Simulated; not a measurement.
# Ba_Sr (+1) in a 56-atom cell of SrAl2S4 (Cccm), part 2 of 2

How does the lattice of SrAl2S4 (Cccm) respond to Ba_Sr at charge +1, and which states lie at the filling edge? The model is a cell of 56 host atoms with 1 Sr taken out and 1 Ba put in.

Plane-wave PAW DFT, PBEsol and LDA; relaxation and single points of a defect supercell at fixed charge in a uniform background.

So far: The structure; Geometry, PBEsol.

## Step 2: Geometry, PBEsol (continued)

Level of this step: plane-wave PAW DFT, PBEsol; relaxation of all atoms of a defect supercell at fixed charge in a uniform background.

Relaxation path:

```tsv
step	energy less that of the first step (eV)	largest force component (eV/Å)
1	0.0000	1.4263
2	-0.9398	0.7398
3	-1.2749	0.0830
4	-1.2805	0.0178
5	-1.2805	0.0178
6	-1.2808	0.0061
7	-1.2809	0.0064
8	-1.2813	0.0147
9	-1.2809	0.0293
10	-1.2817	0.0135
11	-1.2809	0.0183
12	-1.2822	0.0076
13	-1.2822	0.0056
```

Relaxation steps 9, 11 were tried and not accepted.

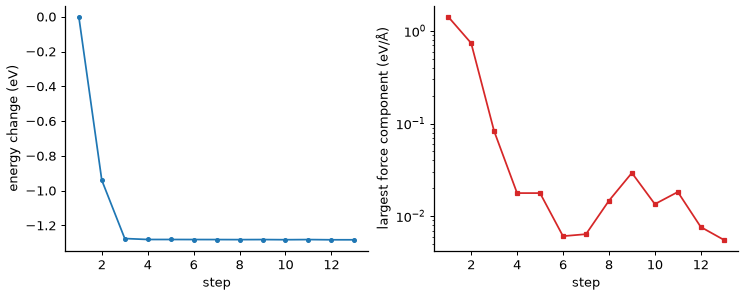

Energy and largest force along the relaxation.

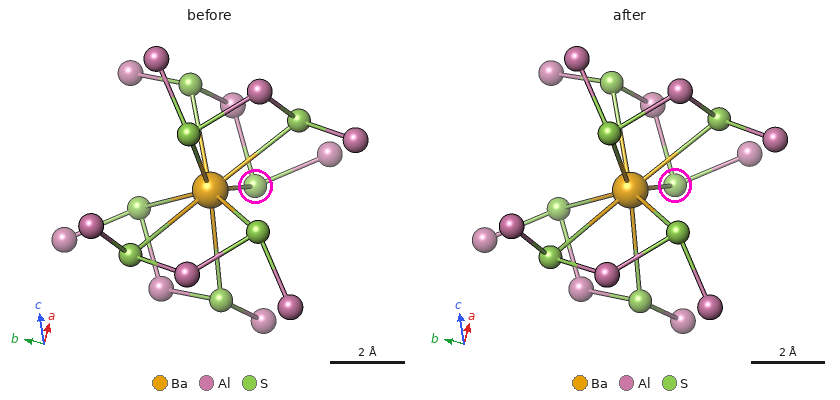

Before and after: the atoms that start within 5 Å of the centre. S38, which moves most, is ringed if it is among them.

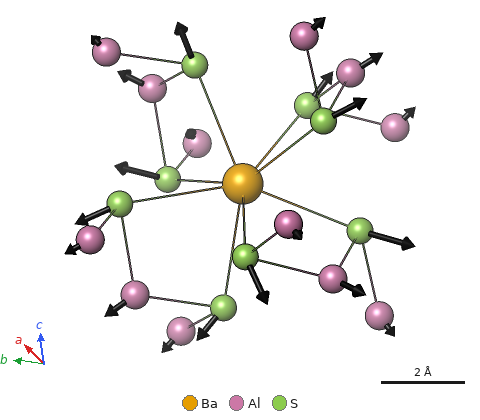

Displacements in the relaxation from the typed sites near the centre, exaggerated, the mean shift taken out; the longest in the cell stands for 0.10 Å.

The atoms that moved most (Å, from the sites as typed, ahead of the random displacement, the mean shift of all atoms taken out):

```tsv
atom	dx	dy	dz	length
S38	-0.004	0.032	0.095	0.100
S27	-0.004	-0.032	-0.094	0.100
S47	-0.009	-0.079	-0.040	0.089
S43	-0.010	0.079	0.039	0.089
S31	0.004	0.029	-0.068	0.075
S35	0.004	-0.028	0.068	0.074
Al21	0.003	0.029	0.054	0.061
Al11	0.003	-0.029	-0.053	0.061
```

The largest force component ends at 0.0056 eV/Å, within the tolerance of 0.02 eV/Å. The energy fell by 1.28 eV, counted from the randomly displaced start.

Neighbours of Ba3 at the end:

```tsv
atom	distance (Å)
S35	3.143
S31	3.144
S44	3.161
S45	3.161
S27	3.166
S38	3.166
S43	3.185
S47	3.186
```

## Step 3: Single point on the relaxed structure

This run also reports how far each state near the gap is spread, and the spin density at the nuclei.

File qp1_M1.point/input.yaml:

```yaml
crystal:
  checkpoint: "../qp1_M1.relax.run"
  host: checkpoint
total_charge: 1
basis:
  ecutwfc: 420
  xc_grid: 2
hamiltonian:
  xc: pbesol
kpoints:
  mp_grid: { grid: [1, 1, 1] }
magnetization:
  spin_polarized: true
  initial_magnetization: 1
  spin_locking: { lock_magnetization: hard }
scf:
  occupations: { method: fixed }
  max_iter: 60
output:
  forces: true
  eigenvalues: true
  charged_corrections:
    epsilon: [5.15, 4.65, 4.64]
    static_epsilon: [9.32, 8.46, 7.92]
    defect_position: [0.875, 0.375, 0.125]
  eigenstates: { localisation: true }
  populations: true
  efg: {}
checkpoint:
  read: "../qp1_M1.relax.run"
  write: "../qp1_M1.point.run"
  compress: false
  write_wavefunctions: false
  write_every: 100000
```

Run with:

```console
> dft run input.yaml --threads 4 --pin off --max-ram 6594MiB --backend cpu --events-out ev --progress --plain --runs-dir out
```

Numbers of over 12 decimals in the logs are rounded to 6 here.

The log of the run:

```text
[...]
crystal.checkpoint: the structure is that of <dir>, a `relax` run, at its step 13: its result, under pbesol at a charge of 1 e; 56 atoms read, 0 with a starting moment; crystal.structure_sha256 for this input is
Sr, Ba: output.efg is read without spin–orbit coupling, which moves field gradients at and beside such atoms by some per cent and up to a factor of two; PAW files take it under magnetization.noncollinear and magnetization.spin_orbit
[...]
Crystal: 56 atoms, lattice volume = 1277.713 Å³
Basis set: ecut = 420 eV, 24919 PW (Γ), exchange–correlation on 200×162×160 points (8 copies of the dense FFT grid, shifted against one another)
Bands: 216, of which v1, the nominal top of the filled ones, is band 160 counted from 1 (159 counted from 0)
Symmetry: 1 space group operations
[...]
k-points: 1
[...]
Stability of the state it starts from, as read at its close in the collinear treatment: not read negative (Ritz values of 1 − χ₀K, real part plus size of imaginary part, from 0.86 to 0.97, by its mixing steps under no symmetry); [...]
Starting moments: Σ|m| = 1 μB on 56 of 56 sites; this step starts from the density that it was given
[...]
SCF iter   1: F=—  HF=-67104.548792 eV  |F-HF|=—  |Δ(HF+E_count)|=         —  Δρ=6.91e-8 (↑5.37e-8 ↓6.91e-8)  dr2=3.97e-10  dr2_m=4.67e-12  M=1.000 μB ∫|m|=1.115 μB  β_m=0.30  ethr=1.00e-12  ⟨swp⟩=3.0  Hψ=1036  notcnv=0
[...]
SCF iter   2: F=-67104.548792 eV  HF=-67104.548792 eV  |F-HF|=4.80e-10  |Δ(HF+E_count)|=  5.82e-11  Δρ=1.21e-7 (↑4.03e-8 ↓1.21e-7)  dr2=7.41e-10  dr2_m=4.33e-11  M=1.000 μB ∫|m|=1.115 μB  ethr=1.00e-12  ⟨swp⟩=1.0  Hψ=440  notcnv=0
SCF 1 converged in 2 iterations: F = -67104.548792 eV  dr2 = 7.41e-10
[...]
SCF converged after 2 iterations
[...]
Magnetization: 1.0000 μB (160.0000 up, 159.0000 down)
Absolute magnetization: 1.1130 μB (∫|ρ↑−ρ↓|, with the PAW one-centre terms)
[...]
Per-site moments (μB) at R_I (Å): [(0.000616356, 1.263398), (0.000424861, 1.261592), (0.00239923, 1.296493), [... 53 left out ...]
Free energy (F): -67104.548792 eV
[...]
Internal energy: -67104.548792 eV  (E = F + TS)
E sigma→0 (E₀):  -67104.548792 eV
Fermi energy:    4.475777 (↑ 4.452563, ↓ 4.475777) eV
[...]
--- Forces (eV/Å), atoms counted from 1 ---
  atom   1  Sr    -0.00027570    -0.00015581     0.00090533
  atom   2  Sr     0.00041838     0.00055556    -0.00081300
  atom   3  Ba     0.00040398     0.00019715    -0.00075921
  [... 16 atoms left out ...]
  atom  20  Al    -0.00087873    -0.00046715    -0.00076217
  [... 6 atoms left out ...]
  atom  27  S     -0.00019106    -0.00326574     0.00030881
  [... 3 atoms left out ...]
  atom  31  S      0.00008781    -0.00025283    -0.00049076
  [... 3 atoms left out ...]
  atom  35  S      0.00225652    -0.00447888     0.00209599
  [... 2 atoms left out ...]
  atom  38  S     -0.00037696     0.00029687    -0.00131144
  [... 4 atoms left out ...]
  atom  43  S      0.00045876    -0.00055696     0.00054075
  atom  44  S     -0.00241704    -0.00357541    -0.00329729
  atom  45  S     -0.00019456     0.00313410    -0.00067333
  [... 1 atom left out ...]
  atom  47  S     -0.00067654     0.00004574     0.00336598
  [... 9 atoms left out ...]
  max |Σ_I F_I| component: 1.74e-5 eV/Å
--- PAW observables at the nuclei: V_zz in 10²¹ V/m², potentials from the cell's mean, atoms counted from 1 ---
  [... 4 lines on atoms farther from the defect left out ...]
  atom   3  Ba V_zz =    +6.464728   η = 0.6796   by run symmetry: allowed
            electrostatic potential = -9620.139186 V   contact ρ = 2062635.419021 e/Å³   contact ρ_s (e/Å³): all electrons -0.026210, valence -0.036977
  [... 32 lines on atoms farther from the defect left out ...]
  atom  20  Al V_zz =    -1.358413   η = 0.3789   by run symmetry: allowed
[...]
atom  27  S  V_zz =    -5.918415   η = 0.2117   by run symmetry: allowed
[...]
atom  31  S  V_zz =    -6.186512   η = 0.2314   by run symmetry: allowed
[...]
atom  35  S  V_zz =    -6.188397   η = 0.2282   by run symmetry: allowed
[...]
atom  38  S  V_zz =    -5.920609   η = 0.2140   by run symmetry: allowed
[...]
atom  43  S  V_zz =    -4.583978   η = 0.4549   by run symmetry: allowed
[...]
atom  44  S  V_zz =    -4.853313   η = 0.4618   by run symmetry: allowed
[...]
atom  45  S  V_zz =    -4.851956   η = 0.4579   by run symmetry: allowed
[...]
atom  47  S  V_zz =    -4.588070   η = 0.4602   by run symmetry: allowed
[...]
F Makov-Payne    = n/a  (the rows are of the electrons' constant alone; dft place-levels tells what screens the charge)
[...]
--- Band table (eV) ---
[...]
--- Löwdin populations: 56 sites ---
  site symbol       q [e]    m [muB]
     0     Sr      8.3086    -0.0000
     1     Sr      8.3111    -0.0001
     2     Ba      8.2538     0.0017
  [... 16 atoms left out ...]
    19     Al      2.4470    -0.0028
  [... 6 atoms left out ...]
    26      S      6.5490     0.0428
  [... 3 atoms left out ...]
    30      S      6.5545     0.0322
  [... 3 atoms left out ...]
    34      S      6.5545     0.0321
  [... 2 atoms left out ...]
    37      S      6.5489     0.0428
  [... 4 atoms left out ...]
    42      S      6.5458     0.0397
    43      S      6.5502     0.0304
    44      S      6.5502     0.0305
  [... 1 atom left out ...]
    46      S      6.5459     0.0396
  [... 9 atoms left out ...]
  spilling = 0.012321 (of n_electrons = 319.000000)
```

The job ended after 15 s (4 threads of Arm Neoverse V2, shared host; peak memory 1.9 GiB).

States next to the filling edge at the first k-point, on the run's own zero (eigenstates.tsv). The participation number counts the atoms that a state is spread over, of 56; bands count from 0.

```tsv
spin	band	energy (eV)	occupation	participation	largest share on	share
down	153	4.035	1.00	26.9	S47	0.06
down	154	4.249	1.00	41.7	S52	0.03
down	155	4.366	1.00	37.5	S48	0.03
down	156	4.413	1.00	37.5	S56	0.03
down	157	4.441	1.00	37.8	S31	0.04
down	158	4.476	1.00	37.4	S36	0.03
down	159	4.511	0.00	37.7	S38	0.04
down	160	8.341	0.00	39.2	Ba3	0.06
down	161	8.471	0.00	50.6	Ba3	0.04
down	162	8.479	0.00	55.1	Sr5	0.02
down	163	8.714	0.00	45.9	Sr7	0.03
up	154	4.234	1.00	41.8	S52	0.03
up	155	4.338	1.00	37.5	S48	0.03
up	156	4.391	1.00	37.5	S56	0.03
up	157	4.427	1.00	37.7	S31	0.04
up	158	4.427	1.00	37.5	S36	0.03
up	159	4.453	1.00	37.8	S27	0.04
up	160	8.336	0.00	39.3	Ba3	0.06
up	161	8.465	0.00	50.5	Ba3	0.04
up	162	8.470	0.00	55.0	Sr5	0.03
up	163	8.705	0.00	45.9	Sr7	0.03
up	164	8.713	0.00	45.6	Sr2	0.03
```

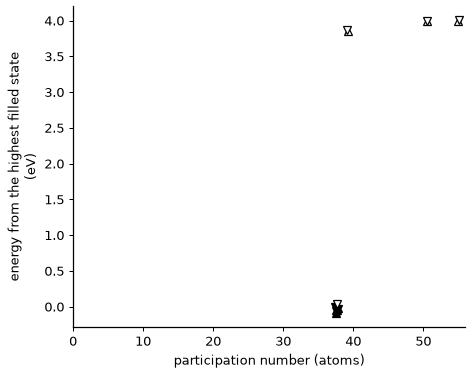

States next to the filling edge at the first k-point: energy against spread. Filled marks are occupied, open marks empty; triangles up and down are the spins.

Under PBEsol at the zone centre alone, the highest filled state is spin down, spread over 37 of 56 atoms, and the lowest empty one, 0.03 eV above it, is spin down, spread over 38 of 56 atoms.

Löwdin populations of the atoms near the centre, and their excess over far atoms of the same element, which can also hold differences between inequivalent host sites (the log counts sites from 0):

```tsv
atom	distance from the centre (Å)	electrons	excess
Ba3	0.01	8.254	-
S35	3.14	6.554	0.008
S31	3.15	6.555	0.008
S44	3.16	6.550	0.004
S38	3.16	6.549	0.002
S45	3.17	6.550	0.004
S27	3.17	6.549	0.003
S47	3.18	6.546	-0.001
```

The atoms' spheres hold 0.64 of the 1 μB, none over 0.03 μB.

Isotropic hyperfine couplings from the contact spin densities (Fermi contact term with core polarisation, no dipolar part), the largest:

```tsv
atom	isotope	distance from the centre (Å)	contact spin density (e/Å³)	A (MHz)
Al21	27Al	3.82	-0.0289	-5.0
Al11	27Al	3.82	-0.0289	-5.0
Al14	27Al	7.00	-0.0275	-4.8
Al17	27Al	6.99	-0.0275	-4.8
Al19	27Al	4.67	-0.0275	-4.7
Al13	27Al	4.67	-0.0274	-4.7
Al22	27Al	4.67	-0.0266	-4.6
Al9	27Al	4.68	-0.0266	-4.6
Al18	27Al	4.68	-0.0263	-4.5
Al16	27Al	4.69	-0.0262	-4.5
```

## Step 4: Single point, LDA

LDA on the same structure is run to see how far the result rests on the functional, though not on the errors that semilocal functionals share.

File qp1_M1.lda/input.yaml:

```yaml
crystal:
  checkpoint: "../qp1_M1.relax.run"
  host: checkpoint
total_charge: 1
basis:
  ecutwfc: 420
  xc_grid: 2
hamiltonian:
  xc: lda
kpoints:
  mp_grid: { grid: [1, 1, 1] }
magnetization:
  spin_polarized: true
  initial_magnetization: 1
  spin_locking: { lock_magnetization: hard }
scf:
  occupations: { method: fermi_dirac, width: 0.01 }
  max_iter: 60
output:
  forces: true
  eigenvalues: true
  charged_corrections:
    epsilon: [5.15, 4.65, 4.64]
    static_epsilon: [9.32, 8.46, 7.92]
    defect_position: [0.875, 0.375, 0.125]
checkpoint:
  write: "../qp1_M1.lda.run"
  compress: false
  write_wavefunctions: false
  write_every: 100000
```

The log of the run:

```text
[...]
Crystal: 56 atoms, lattice volume = 1277.713 Å³
Basis set: ecut = 420 eV, 24919 PW (Γ), exchange–correlation on 200×162×160 points (8 copies of the dense FFT grid, shifted against one another)
Bands: 216, of which v1, the nominal top of the filled ones, is band 160 counted from 1 (159 counted from 0)
Symmetry: 1 space group operations
[...]
k-points: 1
[...]
Starting moments: Σ|m| = 1 μB on 56 of 56 sites
[...]
SCF iter   1: F=—  HF=-66022.973366 eV  |F-HF|=—  |Δ(HF+E_count)|=         —  Δρ=1.88e-2 (↑1.88e-2 ↓1.88e-2)  dr2=3.32e1  dr2_m=6.81e-3  M=1.000 μB ∫|m|=1.006 μB  β_m=0.30  ethr=3.10e-3  ⟨swp⟩=9.0  Hψ=2548  notcnv=0  defer=41
[...]
spin=Collinear: Kerker preconditioning applied to the charge; magnetization (m = ρ↑ − ρ↓) channel mixes plain (no charge-response kernel on spin).
[...]
--- Forces (eV/Å), atoms counted from 1 ---
  atom   1  Sr    -0.00068429     0.00079724    -0.00249960
  atom   2  Sr    -0.00027816     0.00058148    -0.00083624
  atom   3  Ba    -0.00011300     0.00020262    -0.00074168
  [... 16 atoms left out ...]
  atom  20  Al    -0.00159732     0.00137322    -0.00086701
  [... 6 atoms left out ...]
  atom  27  S      0.02287374    -0.13898184     0.00531249
  [... 3 atoms left out ...]
  atom  31  S     -0.02328830     0.13590860    -0.01370964
  [... 3 atoms left out ...]
  atom  35  S     -0.02112846    -0.14059746     0.01528589
  [... 2 atoms left out ...]
  atom  38  S      0.02272797     0.13605054    -0.00627701
  [... 4 atoms left out ...]
  atom  43  S      0.01074533    -0.00377741     0.13942639
  atom  44  S     -0.01255745    -0.01844703     0.13652176
  atom  45  S     -0.01038289     0.01803025    -0.14045728
  [... 1 atom left out ...]
  atom  47  S      0.00958618     0.00314941    -0.13552223
  [... 9 atoms left out ...]
  max |Σ_I F_I| component: 3.46e-6 eV/Å
[...]
--- Band table (eV) ---
[...]
[key lines of the parts left out:]
SCF converged after 13 iterations
Magnetization: 1.0000 μB (160.0000 up, 159.0000 down)
Free energy (F): -66009.044128 eV
Fermi energy:    4.345124 (↑ 6.179697, ↓ 4.343640) eV
```

Run time: 20 s. Hardware: 4 threads; peak memory 1.9 GiB; 76 s of CPU time.

In the SCF lines HF is the Harris–Foulkes energy and dr2 the Hartree energy of the density residual, in eV; the loop may stop once dr2 is under the threshold and the program's other checks hold. Hψ counts applications of the Hamiltonian.

Under LDA at the zone centre alone the largest force component on this structure is 0.14 eV/Å, so it isn't at rest in these settings. Filled and empty levels lie 0.03 eV apart, against 0.03 eV under PBEsol at the same k-points.

The atoms' spheres hold 0.63 of the 1 μB, none over 0.03 μB.

From the caveats of place-levels on the PBEsol run of this state at the zone centre alone, each cut to its opening words:

- charge +1 (1 μB): how wide its charge is, is not read beside other atoms or cores, and a band state would take no correction
- charge +1 (1 μB): its only k-point is the zone centre, where a defect's energies can be off by tenths of an eV or more
- charge +1 (1 μB): a band-filling correction moves a carrier to the host's band edge, which changes its energy by -0.164 eV
- charge +1 (1 μB): its displacements don't fall off away from the defect: farther atoms stand 0.026 Å off the host's places

## Step 5: Outcome

| Property | Result |
| --- | --- |
| charge | +1 |
| total moment | 1.00 μB, locked in the input |
| energy gained in the first finished relaxation of this state as set up | 1.28 eV, from the randomly displaced start |
| largest displacement from the ideal sites (PBEsol) | 0.10 Å |
| neighbours of Ba3 (PBEsol) | S 3.14, S 3.14, S 3.16, S 3.16, S 3.17, S 3.17, S 3.19, S 3.19 Å |
| move of Ba3 off its site | 0.00 Å |
| highest filled state at the first k-point | spin down, spread over 37 of 56 atoms |
| lowest empty state at the first k-point | 0.03 eV above it, spin down, spread over 38 of 56 atoms |

At charge +1 the cell relaxes by 1.28 eV from its start (a figure that depends in part on that start) in its first finished relaxation; after the last one (PBEsol) atoms stand up to 0.10 Å from the ideal sites; at the first k-point the highest filled state is spread over 37 of 56 atoms and the lowest empty one lies 0.03 eV above it. place-levels (PBEsol) holds charge +1 at 1 μB, and puts (+1/0) at -0.01 eV (with band filling) above the valence top, with a gap of 3.80 eV. The energy fell by 1.282 eV from the randomly displaced start; against the sites as typed, S38 ends farthest off, by 0.10 Å, once the mean shift is taken out. Under PBEsol at the zone centre alone, the place-levels run that reads this state adds a band-filling term of -0.16 eV, which it does where it finds carriers beyond a band edge of the host. Under PBEsol the spin or a carrier reads as spread out; as far as it is, those hyperfine couplings shrink as the cell grows and aren't those of a centre alone. Under LDA at the zone centre alone, the place-levels run that reads this state adds a band-filling term of -0.17 eV, which it does where it finds carriers beyond a band edge of the host. Keep in mind: sampling at the zone centre alone can move energies of charged and open-shell states by tenths of an eV or more in cells of this size; PBEsol makes the gap too small and tends to spread out bound carriers; spin–orbit coupling, which can matter with heavy atoms, is left out.

[Logs are printed without paths, hosts, clocks, repeated set-up lines and the standing remarks that a program may print on its own settings, such as how far it seeks lower states.]

[Hosts, paths, dates, database ids (printed as entryN), source tags and the programs' standing remarks are cut or masked in the printed files.]

[A defect's name tells the site on which it was built; relaxed atoms can leave that site.]

[For some hosts the program warned that the k-mesh of the response run may be too coarse for force constants and the static dielectric constant; such warnings are not shown here.]
